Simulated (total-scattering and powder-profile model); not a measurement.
# Preferred orientation in the powder pattern of Li₂MnF₆

Li₂MnF₆ (space group P3̄1m, No. 162), a = 4.930 Å and c = 4.436 Å (computed by DFT). The lines were simulated for Mo Kα₁ and Kα₂ radiation, once for crystallites that point in all directions alike and once for a sample with a preferred orientation. Lines that stand closer than their width are drawn as one, and each pattern is scaled to its own strongest.

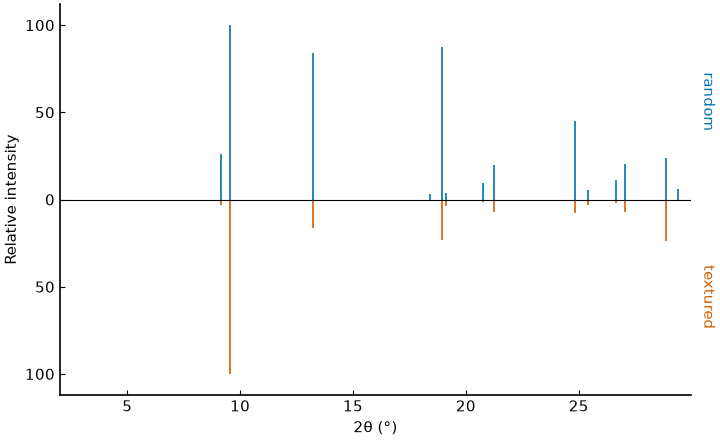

The clearest sign is the peak at 13.2°, (101): 84 % of the strongest in the random powder, 16 % in the textured one. The texture follows the March–Dollase function with parameter 0.5, under 1: crystallites lie mostly with (010) planes parallel to the sample's surface, as plates do, and reflections of planes near to them gain. Positions don't change, so such a pattern still fits the lattice but not the intensities that the structure alone would give. Whether Li₂MnF₆ takes this structure at room conditions isn't tested here.
